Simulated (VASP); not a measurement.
Consider ZrS2, space group P-3m1.

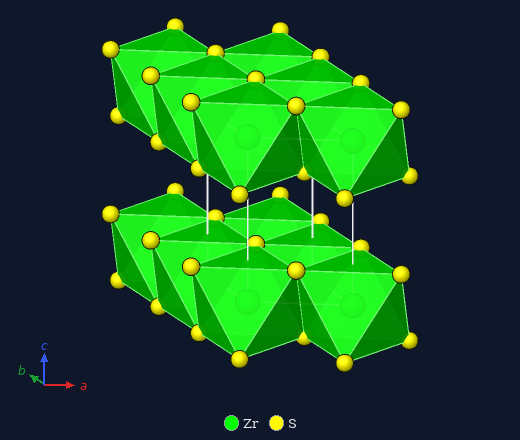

The structure (zirconium green, sulfur yellow). 1×2×1 cells are drawn. Some periodic images of atoms are drawn too.

```xyz
3
Lattice="3.6300 0.0000 0.0000 -1.8150 3.1437 0.0000 0.0000 0.0000 5.8500" Properties=species:S:1:pos:R:3 pbc="T T T"
Zr    0.0000    0.0000    0.0000
S     1.8150    1.0479    4.3841
S     0.0000    2.0958    1.4659
```

Computed with VASP 6.6.1: PBE; plane waves and PAW (Zr_sv_GW, S_GW). Settings: PAW datasets (Zr_sv_GW, S_GW), PAW release PBE 64, 6×6×4 k-mesh, ENCUT 370 eV, ISMEAR 0, SIGMA 0.01 eV.

The highest empty bands on the path are converged less tightly, to about 0.1 eV.

Question: What does the calculation give for the electronic bands?

The 24 valence electrons fill 12 bands exactly, which allows a gap. On this path the gap is indirect, 0.77 eV, with the valence top between K and Γ and the conduction bottom at L. The least direct gap is 1.54 eV.

Electronic bands along the path, in eV, zero at the valence-band top; v1 is the highest filled band, c1 the lowest empty one:

| point | v4 | v3 | v2 | v1 | c1 | c2 | c3 | c4 |
| --- | --- | --- | --- | --- | --- | --- | --- | --- |
| Γ | -2.81 | -0.11 | -0.11 | -0.01 | 1.54 | 1.54 | 2.21 | 4.81 |
| M | -2.61 | -2.53 | -1.97 | -1.27 | 0.98 | 3.33 | 3.68 | 5.72 |
| K | -3.49 | -2.18 | -2.18 | -1.51 | 2.25 | 3.18 | 3.18 | 4.97 |
| Γ | -2.81 | -0.11 | -0.11 | -0.01 | 1.54 | 1.54 | 2.21 | 4.81 |
| A | -2.77 | -1.96 | -0.27 | -0.27 | 1.50 | 1.50 | 2.64 | 5.24 |
| L | -2.70 | -2.43 | -0.96 | -0.82 | 0.77 | 3.32 | 3.67 | 5.16 |
| H | -3.13 | -2.14 | -1.90 | -1.90 | 2.36 | 2.80 | 2.80 | 5.65 |
| A | -2.77 | -1.96 | -0.27 | -0.27 | 1.50 | 1.50 | 2.64 | 5.24 |
| jump to L | -2.70 | -2.43 | -0.96 | -0.82 | 0.77 | 3.32 | 3.67 | 5.16 |
| M | -2.61 | -2.53 | -1.97 | -1.27 | 0.98 | 3.33 | 3.68 | 5.72 |
| jump to K | -3.49 | -2.18 | -2.18 | -1.51 | 2.25 | 3.18 | 3.18 | 4.97 |
| H | -3.13 | -2.14 | -1.90 | -1.90 | 2.36 | 2.80 | 2.80 | 5.65 |

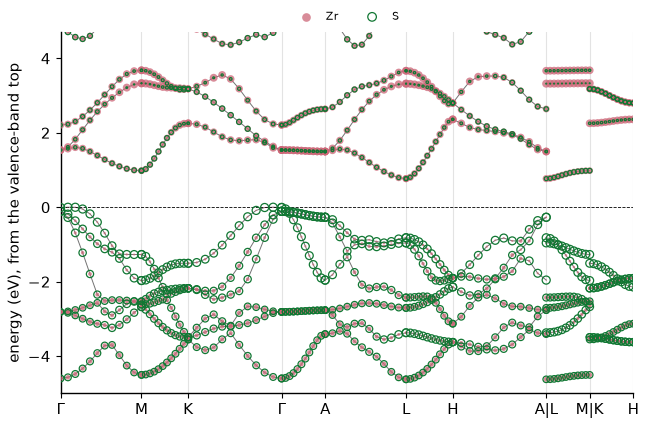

Electronic bands along the path; dots are coloured as in the legend, and their area grows with the weight.

The run (VASP, SCF and bands, PBE, ZrS2, 3 atoms, k-mesh 6×6×4, cutoff 370 eV) took 17 s on 8 MPI ranks of AMD EPYC 7R43 (Zen 3), shared host.

[Lines on the potential files, build, host, timing and source positions are cut from VASP's logs without a mark.]

[Logs are printed without paths, hosts, clocks, repeated set-up lines and the standing remarks that a program may print on its own settings, such as how far it seeks lower states.]

[Hosts, paths, dates, database ids (printed as entryN), source tags and the programs' standing remarks are cut or masked in the printed files.]

[Pressures printed for these runs are not shown converged in the cutoff: they can be off by several GPa and have the wrong sign.]

[In band tables of VASP the shares of atoms and orbitals are scaled to a sum of 1 inside the atoms' spheres.]
